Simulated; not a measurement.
**The substitutional impurity Cl_F in ZnF2 (P4_2/mnm) at charge +1**

Aim: the structure, spin and electronic states of Cl_F in ZnF2 (P4_2/mnm) with charge +1. The model is a cell of 72 host atoms with 1 F taken out and 1 Cl put in.

Method: plane-wave PAW DFT, PBEsol and r2SCAN; relaxation and single points of a defect supercell at fixed charge in a uniform background.

## 1. The starting structure

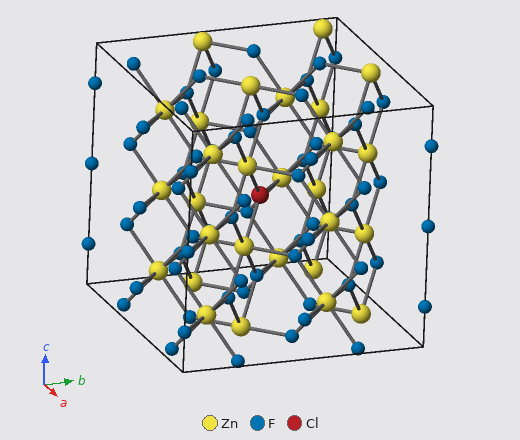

The starting structure, seen slightly off an axis (zinc yellow, fluorine blue, chlorine red). Bonds to atoms that aren't drawn are left out. Some periodic images of atoms are drawn too.

The cell holds 72 atoms: 24 Zn, 47 F and 1 Cl. Cell: a = 9.434 Å, b = 9.434 Å, c = 9.386 Å, α = 90.0°, β = 90.0°, γ = 90.0°. It derives from ZnF2 (space group P4_2/mnm). Nearest the centre at fractional (0.402, 0.598, 0.500): Cl28 at 0.00 Å, Zn25 at 2.03 Å, Zn68 at 2.04 Å, Zn62 at 2.04 Å, F48 at 2.62 Å, F15 at 2.88 Å, F29 at 2.88 Å, F35 at 2.88 Å. The cell carries charge +1.

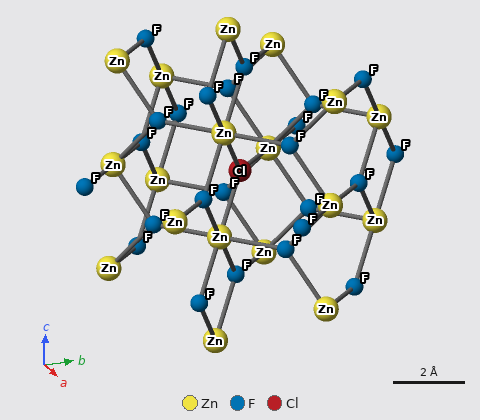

The atoms within 5 Å of the centre.

The host's dielectric constants go in as inputs: (2.57, 2.57, 2.68) for the electrons alone, (8.79, 8.79, 6.75) with the ions, from a response run on this crystal (DFPT, PBEsol) at that run's own cell.

The cell's shortest repeat is 9.4 Å.

The total moment is held at 1 μB.

## 2. Geometry, PBEsol

Random displacements of about 0.05 Å break the site symmetry at the start, so that the relaxation can reach a distorted minimum if there is one. Forces are taken at one point at (¼, ¼, ¼). The cell holds 1 electron fewer than the neutral one, with a uniform background that keeps it neutral on the whole. The electron count is odd, so at least one spin is unpaired; this run locks the moment at 1 μB.

Contents of qp1_M1.relax/input.yaml:

```yaml
crystal:
  lattice:
    - [9.43438626, 0.0, 0.0]
    - [0.0, 9.43438626, 0.0]
    - [0.0, 0.0, 9.38579051]
  atoms:
    - { symbol: Zn, position: [0.25, 0.25, 0.16666667] }
    - { symbol: Zn, position: [0.0, 0.0, 0.0] }
    - { symbol: F, position: [0.34808194, 0.34808194, 0.0] }
    - { symbol: F, position: [0.40191806, 0.09808194, 0.16666667] }
    - { symbol: F, position: [0.15191806, 0.15191806, 0.0] }
    - { symbol: F, position: [0.09808194, 0.40191806, 0.16666667] }
    - { symbol: Zn, position: [0.25, 0.25, 0.5] }
    - { symbol: Zn, position: [0.0, 0.0, 0.33333333] }
    - { symbol: F, position: [0.34808194, 0.34808194, 0.33333333] }
    - { symbol: F, position: [0.40191806, 0.09808194, 0.5] }
    - { symbol: F, position: [0.15191806, 0.15191806, 0.33333333] }
    - { symbol: F, position: [0.09808194, 0.40191806, 0.5] }
    - { symbol: Zn, position: [0.25, 0.25, 0.83333333] }
    - { symbol: Zn, position: [0.0, 0.0, 0.66666667] }
    - { symbol: F, position: [0.34808194, 0.34808194, 0.66666667] }
    - { symbol: F, position: [0.40191806, 0.09808194, 0.83333333] }
    - { symbol: F, position: [0.15191806, 0.15191806, 0.66666667] }
    - { symbol: F, position: [0.09808194, 0.40191806, 0.83333333] }
    - { symbol: Zn, position: [0.25, 0.75, 0.16666667] }
    - { symbol: Zn, position: [0.0, 0.5, 0.0] }
    - { symbol: F, position: [0.34808194, 0.84808194, 0.0] }
    - { symbol: F, position: [0.40191806, 0.59808194, 0.16666667] }
    - { symbol: F, position: [0.15191806, 0.65191806, 0.0] }
    - { symbol: F, position: [0.09808194, 0.90191806, 0.16666667] }
    - { symbol: Zn, position: [0.25, 0.75, 0.5] }
    - { symbol: Zn, position: [0.0, 0.5, 0.33333333] }
    - { symbol: F, position: [0.34808194, 0.84808194, 0.33333333] }
    - { symbol: Cl, position: [0.40191806, 0.59808194, 0.5] }
    - { symbol: F, position: [0.15191806, 0.65191806, 0.33333333] }
    - { symbol: F, position: [0.09808194, 0.90191806, 0.5] }
    - { symbol: Zn, position: [0.25, 0.75, 0.83333333] }
    - { symbol: Zn, position: [0.0, 0.5, 0.66666667] }
    - { symbol: F, position: [0.34808194, 0.84808194, 0.66666667] }
    - { symbol: F, position: [0.40191806, 0.59808194, 0.83333333] }
    - { symbol: F, position: [0.15191806, 0.65191806, 0.66666667] }
    - { symbol: F, position: [0.09808194, 0.90191806, 0.83333333] }
    - { symbol: Zn, position: [0.75, 0.25, 0.16666667] }
    - { symbol: Zn, position: [0.5, 0.0, 0.0] }
    - { symbol: F, position: [0.84808194, 0.34808194, 0.0] }
    - { symbol: F, position: [0.90191806, 0.09808194, 0.16666667] }
    - { symbol: F, position: [0.65191806, 0.15191806, 0.0] }
    - { symbol: F, position: [0.59808194, 0.40191806, 0.16666667] }
    - { symbol: Zn, position: [0.75, 0.25, 0.5] }
    - { symbol: Zn, position: [0.5, 0.0, 0.33333333] }
    - { symbol: F, position: [0.84808194, 0.34808194, 0.33333333] }
    - { symbol: F, position: [0.90191806, 0.09808194, 0.5] }
    - { symbol: F, position: [0.65191806, 0.15191806, 0.33333333] }
    - { symbol: F, position: [0.59808194, 0.40191806, 0.5] }
    - { symbol: Zn, position: [0.75, 0.25, 0.83333333] }
    - { symbol: Zn, position: [0.5, 0.0, 0.66666667] }
    - { symbol: F, position: [0.84808194, 0.34808194, 0.66666667] }
    - { symbol: F, position: [0.90191806, 0.09808194, 0.83333333] }
    - { symbol: F, position: [0.65191806, 0.15191806, 0.66666667] }
    - { symbol: F, position: [0.59808194, 0.40191806, 0.83333333] }
    - { symbol: Zn, position: [0.75, 0.75, 0.16666667] }
    - { symbol: Zn, position: [0.5, 0.5, 0.0] }
    - { symbol: F, position: [0.84808194, 0.84808194, 0.0] }
    - { symbol: F, position: [0.90191806, 0.59808194, 0.16666667] }
    - { symbol: F, position: [0.65191806, 0.65191806, 0.0] }
    - { symbol: F, position: [0.59808194, 0.90191806, 0.16666667] }
    - { symbol: Zn, position: [0.75, 0.75, 0.5] }
    - { symbol: Zn, position: [0.5, 0.5, 0.33333333] }
    - { symbol: F, position: [0.84808194, 0.84808194, 0.33333333] }
    - { symbol: F, position: [0.90191806, 0.59808194, 0.5] }
    - { symbol: F, position: [0.65191806, 0.65191806, 0.33333333] }
    - { symbol: F, position: [0.59808194, 0.90191806, 0.5] }
    - { symbol: Zn, position: [0.75, 0.75, 0.83333333] }
    - { symbol: Zn, position: [0.5, 0.5, 0.66666667] }
    - { symbol: F, position: [0.84808194, 0.84808194, 0.66666667] }
    - { symbol: F, position: [0.90191806, 0.59808194, 0.83333333] }
    - { symbol: F, position: [0.65191806, 0.65191806, 0.66666667] }
    - { symbol: F, position: [0.59808194, 0.90191806, 0.83333333] }
  host:
    repeats: [2, 2, 3]
    atoms:
      - { symbol: Zn, position: [0.5, 0.5, 0.5] }
      - { symbol: Zn, position: [0.0, 0.0, 0.0] }
      - { symbol: F, position: [0.69616388, 0.69616388, 0.0] }
      - { symbol: F, position: [0.80383612, 0.19616388, 0.5] }
      - { symbol: F, position: [0.30383612, 0.30383612, 0.0] }
      - { symbol: F, position: [0.19616388, 0.80383612, 0.5] }
total_charge: 1
basis:
  ecutwfc: 420
  xc_grid: 2
hamiltonian:
  xc: pbesol
kpoints:
  mp_grid: { grid: [1, 1, 1], shift: [0.25, 0.25, 0.25] }
magnetization:
  spin_polarized: true
  initial_magnetization: 1
  spin_locking: { lock_magnetization: hard }
scf:
  occupations: { method: fixed }
  max_iter: 100
output:
  forces: true
  charged_corrections:
    epsilon: [2.57, 2.57, 2.68]
    static_epsilon: [8.79, 8.79, 6.75]
    defect_position: [0.401918, 0.598082, 0.5]
relax:
  f_tol: 0.02
  max_steps: 80
  random_displacement: { amplitude: 0.05, seed: 8550 }
checkpoint:
  write: "../qp1_M1.relax.run"
  compress: false
  write_wavefunctions: true
  write_every: 100000
```

On the command line:

```console
$ dft run input.yaml --threads 4 --pin off --max-ram 7536MiB --backend cpu --events-out ev --progress --plain --runs-dir out
```

Numbers of over 12 decimals in the logs are rounded to 6 here.

Output:

```text
[... repeated set-up lines and file paths are left out, and long positions are rounded to six places ...]
Engine: dft, aarch64-unknown-linux-gnu
Pseudopotentials: kind: paw
Pseudopotential: Zn, paw, valence charge 12, recommended cutoff 420 eV (normal), Zn.paw
Pseudopotential: F, paw, valence charge 7, recommended cutoff 420 eV (normal), F.paw
Pseudopotential: Cl, paw, valence charge 7, recommended cutoff 420 eV (normal), Cl.paw
Functional definition: PBEsol
  exchange = pbesol_x
  correlation = pbesol_c
Crystal: 72 atoms, lattice volume = 835.407 Å³
Basis set: ecut = 420 eV, 16327 PW (Γ), exchange–correlation on 128×128×128 points (8 copies of the dense FFT grid, shifted against one another)
Bands: 384, of which v1, the nominal top of the filled ones, is band 312 counted from 1 (311 counted from 0)
Symmetry: 1 space group operations
k-points: 1
Non-local potential: Zn, projectors of the file, l = 0: 2, l = 1: 2, l = 2: 3, l = 3: 1
Non-local potential: F, projectors of the file, l = 0: 2, l = 1: 2, l = 2: 1
Non-local potential: Cl, projectors of the file, l = 0: 2, l = 1: 2, l = 2: 2
PAW form: soft (Blöchl's): semilocal exchange-correlation on the pseudo side does not see the compensation charge
PAW frozen core: Zn, regenerated for the run's functional, and the local potential with it (the file was generated under x = pbe(κ = 0.804, μ = 0.219515), c = pbe(β = 0.066725))
PAW frozen core: F, regenerated for the run's functional, and the local potential with it (the file was generated under x = pbe(κ = 0.804, μ = 0.219515), c = pbe(β = 0.066725))
PAW frozen core: Cl, regenerated for the run's functional, and the local potential with it (the file was generated under x = pbe(κ = 0.804, μ = 0.219515), c = pbe(β = 0.066725))
PAW one-centre angular grid: Zn, 590 points (default); XC on 64 Gauss nodes
PAW one-centre angular grid: F, 110 points (default); XC on 64 Gauss nodes
PAW one-centre angular grid: Cl, 110 points (default); XC on 64 Gauss nodes
Initial density: superposition of atomic densities (chi_scale 0.1, normalization cell, long waves kept (reshape's long-wave potential 0.41 eV rms))
Starting moments: Σ|m| = 1 μB on 72 of 72 sites
Initial wavefunctions: pseudopotential atomic-orbital guess
Functional: x = pbesol(κ = 0.804, μ = 0.123457), c = pbesol(β = 0.046)
SCF iter   1: F=—  HF=-117538.428831 eV  |F-HF|=—  |Δ(HF+E_count)|=         —  Δρ=9.87e-2 (↑9.52e-2 ↓9.87e-2)  dr2=2.05e2  dr2_m=4.69e-1  M=1.000 μB ∫|m|=1.066 μB  β_m=0.30  ethr=3.10e-3  ⟨swp⟩=5.0  Hψ=2536  notcnv=0  defer=136
preconditioner: auto → Resta (q_TF=auto, 2.598 Å⁻¹)  ε∞=4.3  [insulator: Δε(μ)=0.190 eV  Ē_g=17.601 eV  n_scr=250 (ndim 8)  ℏωp=32.1 eV  f_vac=0.065  ε∞_Penn≈4.3]
spin=Collinear: Resta preconditioning applied to the charge; magnetization (m = ρ↑ − ρ↓) channel mixes plain (no charge-response kernel on spin).
SCF iter   2: F=—  HF=-117479.737120 eV  |F-HF|=—  |Δ(HF+E_count)|=    5.87e1  Δρ=4.81e-2 (↑4.58e-2 ↓4.81e-2)  dr2=5.31e1  dr2_m=1.31e-1  M=1.000 μB ∫|m|=1.065 μB  β_m=0.41  ethr=3.10e-3  ⟨swp⟩=3.0  Hψ=1465  notcnv=0  defer=140
SCF iter   3: F=—  HF=-117460.416470 eV  |F-HF|=—  |Δ(HF+E_count)|=    1.93e1  Δρ=2.08e-2 (↑1.59e-2 ↓2.08e-2)  dr2=9.40e0  dr2_m=2.75e-1  M=1.000 μB ∫|m|=1.105 μB  β_m=0.50  ethr=3.10e-3  ⟨swp⟩=2.0  Hψ=1371  notcnv=0  defer=137
SCF iter   4: F=—  HF=-117457.049503 eV  |F-HF|=—  |Δ(HF+E_count)|=    3.37e0  Δρ=1.38e-2 (↑8.22e-3 ↓1.38e-2)  dr2=3.08e0  dr2_m=1.89e-1  M=1.000 μB ∫|m|=1.120 μB  β_m=0.49  ethr=1.51e-3  ⟨swp⟩=2.0  Hψ=1461  notcnv=0  defer=139
SCF iter   5: F=—  HF=-117456.416405 eV  |F-HF|=—  |Δ(HF+E_count)|=   6.33e-1  Δρ=9.17e-3 (↑3.28e-3 ↓9.17e-3)  dr2=1.03e0  dr2_m=1.25e-1  M=1.000 μB ∫|m|=1.121 μB  β_m=0.54  ethr=4.95e-4  ⟨swp⟩=2.5  Hψ=1247  notcnv=0  defer=140
SCF iter   6: F=—  HF=-117456.607350 eV  |F-HF|=—  |Δ(HF+E_count)|=   1.91e-1  Δρ=7.82e-3 (↑2.47e-3 ↓7.82e-3)  dr2=6.88e-1  dr2_m=8.90e-2  M=1.000 μB ∫|m|=1.116 μB  β_m=0.54  ethr=1.65e-4  ⟨swp⟩=2.0  Hψ=1364  notcnv=0  defer=140
SCF iter   7: F=—  HF=-117456.623815 eV  |F-HF|=—  |Δ(HF+E_count)|=   1.65e-2  Δρ=4.63e-3 (↑1.46e-3 ↓4.63e-3)  dr2=2.59e-1  dr2_m=3.66e-2  M=1.000 μB ∫|m|=1.104 μB  β_m=0.57  ethr=1.10e-4  ⟨swp⟩=2.0  Hψ=1049  notcnv=0  defer=141
SCF iter   8: F=—  HF=-117456.653340 eV  |F-HF|=—  |Δ(HF+E_count)|=   2.95e-2  Δρ=5.12e-3 (↑7.10e-4 ↓5.12e-3)  dr2=2.55e-1  dr2_m=4.87e-2  M=1.000 μB ∫|m|=1.104 μB  β_m=0.55  ethr=4.16e-5  ⟨swp⟩=2.5  Hψ=1118  notcnv=0  defer=141
SCF iter   9: F=—  HF=-117456.635958 eV  |F-HF|=—  |Δ(HF+E_count)|=   1.74e-2  Δρ=2.70e-3 (↑6.07e-4 ↓2.70e-3)  dr2=8.13e-2  dr2_m=1.31e-2  M=1.000 μB ∫|m|=1.098 μB  β_m=0.77  ethr=4.09e-5  ⟨swp⟩=2.0  Hψ=834  notcnv=0  defer=141
SCF iter  10: F=—  HF=-117456.628688 eV  |F-HF|=—  |Δ(HF+E_count)|=   7.27e-3  Δρ=1.81e-3 (↑4.61e-4 ↓1.81e-3)  dr2=3.76e-2  dr2_m=4.83e-3  M=1.000 μB ∫|m|=1.093 μB  β_m=0.61  ethr=1.31e-5  ⟨swp⟩=3.0  Hψ=1170  notcnv=0  defer=141
SCF iter  11: F=—  HF=-117456.623563 eV  |F-HF|=—  |Δ(HF+E_count)|=   5.13e-3  Δρ=1.41e-3 (↑1.44e-4 ↓1.41e-3)  dr2=1.57e-2  dr2_m=3.69e-3  M=1.000 μB ∫|m|=1.091 μB  β_m=0.61  ethr=6.04e-6  ⟨swp⟩=2.5  Hψ=1059  notcnv=0  defer=141
[...]
relax step   2: F+E_penalty+E_count = -117457.85007525 eV  Δ(F+E_penalty+E_count) = -1.226e0 eV  max|allowed force component| = 1.486e0 eV/Å  Δτ_max = 0.1407 Å  (14 SCF iters, dr2 threshold 1.00e-4 eV, accepted)
relax step   3: F+E_penalty+E_count = -117458.45051343 eV  Δ(F+E_penalty+E_count) = -6.004e-1 eV  max|allowed force component| = 1.068e-1 eV/Å  Δτ_max = 0.1529 Å  (11 SCF iters, dr2 threshold 1.00e-4 eV, accepted)
relax step   4: F+E_penalty+E_count = -117458.44694393 eV  Δ(F+E_penalty+E_count) = +3.570e-3 eV  max|allowed force component| = 9.970e-2 eV/Å  Δτ_max = 0.2000 Å  (13 SCF iters, dr2 threshold 7.12e-7 eV, rejected (line search))
relax step   5: F+E_penalty+E_count = -117458.46641924 eV  Δ(F+E_penalty+E_count) = -1.591e-2 eV  max|allowed force component| = 3.410e-2 eV/Å  Δτ_max = 0.0341 Å  (14 SCF iters, accepted)
[...]
relax step   6: F+E_penalty+E_count = -117458.46769557 eV  Δ(F+E_penalty+E_count) = -1.276e-3 eV  max|allowed force component| = 5.876e-3 eV/Å  Δτ_max = 0.0058 Å  (10 SCF iters, accepted)
NSCF: frozen V_eff on 1 k-points
the band table was solved once a step of the walk had ended and its energy, with any forces and stress, was formed, with the checks that follow a solve (2923 applications of the Hamiltonian). They found nothing against the state; [...]
SCF converged after 10 iterations
Stability checked in part: among states of this total moment the steps that led to this state did not find it unstable. No probe was made; neither looks for a lower state of another moment (fixed_total_moment; see scf.lower_state_search)
Magnetization: 1.0000 μB (312.0000 up, 311.0000 down)
Absolute magnetization: 1.0921 μB (∫|ρ↑−ρ↓|, with the PAW one-centre terms)
Spin contamination: 0.0003 ħ² per cell (⟨S²⟩ above its minimum at these occupations)
Per-site moments (μB) at R_I (Å): [(0.00808549, 0.836052), (0.00494153, 0.830067), (0.000228524, 0.833157), [... 69 left out ...]
Free energy (F): -117458.467696 eV
Harris-Foulkes:  -117458.467696 eV  (|F-HF|=4.85e-9)
Internal energy: -117458.467696 eV  (E = F + TS)
E sigma→0 (E₀):  -117458.467696 eV
Fermi energy:    3.690081 (↑ 3.672894, ↓ 3.690081) eV
--- Per-component energies (eV) ---
  E_band       = -1252.273306
  E_kinetic    = 12964.863037
  E_local      = -68910.605392  (includes V_loc(G=0)·N_el)
  E_nonlocal   = 18501.968299
  E_hartree    = 27600.883196
  E_xc         = -6988.082101
  E_vxc        = -6062.039967  (∫ρ·V_xc dr)
  E_paw        = -52932.771736  (= ΣΔE_a)
  E_vpaw       = -12948.312666  (= ΣTr[D̂ρ^β])
  E_aug_tail   = 0.086329  (compensation charges beyond the density's cutoff)
  E_ewald      = -47716.019081
  E_core_change = 21.209754  (= ΣΔE_core)
  E_smearing   = -0.000000  (= −TS)
  E_closure    = -0.000000  (closes the sum)
  E_deformation_potential = 12.113557  (in the stress; not in F)
  Σ components = -117458.467696   (vs F -117458.467696, Δ=0.00e0)
--- Forces (eV/Å), atoms counted from 1 ---
  atom   1  Zn     0.00235711    -0.00065248    -0.00087748
  atom   2  Zn     0.00204150     0.00185290     0.00055083
  [... 6 atoms left out ...]
  atom   9  F     -0.00060121    -0.00150499     0.00146186
  [... 5 atoms left out ...]
  atom  15  F      0.00061284    -0.00101539    -0.00057001
  [... 9 atoms left out ...]
  atom  25  Zn     0.00021300     0.00242827    -0.00351824
  [... 2 atoms left out ...]
  atom  28  Cl     0.00065575     0.00186513     0.00124336
  atom  29  F     -0.00218432    -0.00299235     0.00484524
  [... 5 atoms left out ...]
  atom  35  F     -0.00109440    -0.00088566     0.00019289
  [... 12 atoms left out ...]
  atom  48  F     -0.00201488     0.00234829     0.00143027
  [... 13 atoms left out ...]
  atom  62  Zn     0.00095036    -0.00134668    -0.00369251
  [... 5 atoms left out ...]
  atom  68  Zn    -0.00207368     0.00197927     0.00134919
  [... 2 atoms left out ...]
  atom  71  F      0.00044301     0.00029947    -0.00083475
  [... 1 atom left out ...]
  max |Σ_I F_I| component: 9.82e-6 eV/Å
--- Charged-cell corrections in eV (Makov–Payne, q = +1.000 e, ε = [8.790, 8.790, 6.750]) ---
  F (periodic)     = -117458.467696  (uncorrected; the corrections below are reported, never added to it)
  E_corr1          = +0.267975  (monopole, q²α_M/2ε̄L, of the cell on which ε is isotropic)
  F Makov-Payne    = -117458.199721  (F + E_corr1; no measured alignment; for a localised charge, not one spread in a band: unchecked)
  no potential alignment in this run, which stands beside a crystal: run the host's input off dft write-host-input, and read the two finished runs by dft place-levels (neither reads a slab, a wire or a sheet, whose cell leaves a vacuum)
--- Band table (eV) ---
  k-point 0 ↑: bands = ["-18.2504", "-18.0152", "-17.8849", "-17.8431", [... 376 left out ...] "17.1952", "17.2275", "17.2461", "17.3307"]
  k-point 0 ↓: bands = ["-18.2013", "-17.9892", "-17.8534", "-17.8225", [... 376 left out ...] "17.2069", "17.2337", "17.2515", "17.3356"]
--- Relaxed structure (6 steps of the walk, 5 accepted, 0 SCFs on fresh bases) ---
  F+E_penalty+E_count = -117458.46769557 eV   max|allowed force component| = 5.876e-3 eV/Å
  atoms:
    - { symbol: Zn, position: [0.250322, 0.248228, 0.165703] }
    - { symbol: Zn, position: [0.002508, -0.002561, -0.000288] }
    [... 6 atoms left out ...]
    - { symbol: F, position: [0.355658, 0.339954, 0.329775] }
    [... 5 atoms left out ...]
    - { symbol: F, position: [0.355563, 0.340235, 0.670124] }
    [... 9 atoms left out ...]
    - { symbol: Zn, position: [0.229285, 0.770759, 0.499713] }
    [... 2 atoms left out ...]
    - { symbol: Cl, position: [0.396783, 0.602284, 0.499720] }
    - { symbol: F, position: [0.141879, 0.662175, 0.333704] }
    [... 5 atoms left out ...]
    - { symbol: F, position: [0.142429, 0.662442, 0.666127] }
    [... 12 atoms left out ...]
    - { symbol: F, position: [0.603488, 0.396554, 0.499676] }
    [... 13 atoms left out ...]
    - { symbol: Zn, position: [0.512251, 0.487533, 0.321856] }
    [... 5 atoms left out ...]
    - { symbol: Zn, position: [0.512579, 0.487673, 0.677562] }
    [... 2 atoms left out ...]
    - { symbol: F, position: [0.659874, 0.644436, 0.669566] }
    [... 1 atom left out ...]
```

It took 6.5 min on 4 threads of Arm Neoverse V1, shared host; peak memory 3.6 GiB.

Relaxation path:

```csv
step,energy less that of the first step (eV),largest force component (eV/Å)
1,0.0000,3.6578
2,-1.2255,1.4864
3,-1.8260,0.1068
4,-1.8224,0.0997
5,-1.8419,0.0341
6,-1.8431,0.0059
```

Relaxation step 4 was tried and not accepted.

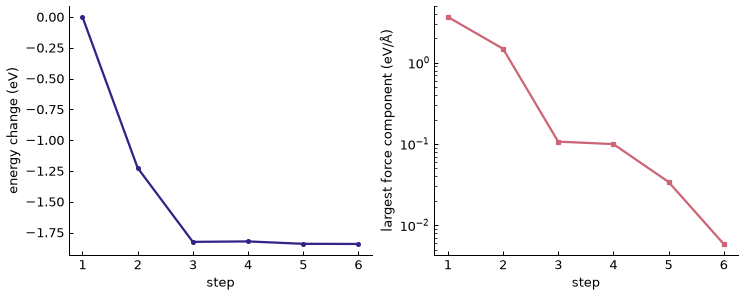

Energy and largest force along the relaxation.

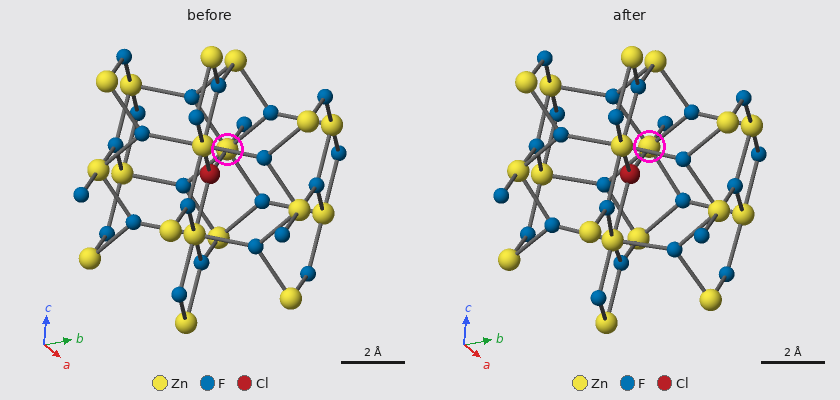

Before and after: the atoms that start within 5 Å of the centre. Zn25, which moves most, is ringed if it is among them.

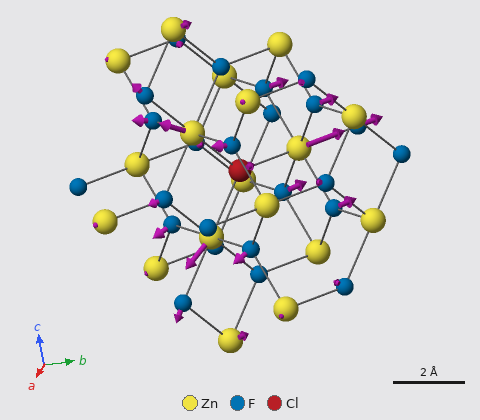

Displacements in the relaxation from the typed sites near the centre, exaggerated, the mean shift taken out; the longest in the cell stands for 0.27 Å.

The atoms that moved most (Å, from the sites as typed, ahead of the random displacement, the mean shift of all atoms taken out):

```csv
atom,dx,dy,dz,length
Zn25,-0.194,0.195,0.000,0.275
Zn68,0.120,-0.117,0.105,0.198
Zn62,0.117,-0.119,-0.105,0.197
F30,-0.097,0.100,0.000,0.139
F29,-0.093,0.096,0.006,0.134
F35,-0.088,0.098,-0.002,0.132
F33,-0.092,0.091,-0.007,0.130
F27,-0.096,0.086,0.002,0.129
```

The largest force component ends at 0.0059 eV/Å, within the tolerance of 0.02 eV/Å. The energy fell by 1.84 eV, counted from the randomly displaced start.

Neighbours of Cl28 at the end:

```csv
atom,distance (Å)
Zn25,2.241
Zn62,2.268
Zn68,2.269
F48,2.751
F35,2.919
F29,2.921
F27,2.922
F33,2.923
F9,2.970
F15,2.970
F71,2.977
F65,2.977
```

[end of part 1 of 2]

[Logs are printed without paths, hosts, clocks, repeated set-up lines and the standing remarks that a program may print on its own settings, such as how far it seeks lower states.]

[Hosts, paths, dates, database ids (printed as entryN), source tags and the programs' standing remarks are cut or masked in the printed files.]

[A defect's name tells the site on which it was built; relaxed atoms can leave that site.]

[For some hosts the program warned that the k-mesh of the response run may be too coarse for force constants and the static dielectric constant; such warnings are not shown here.]
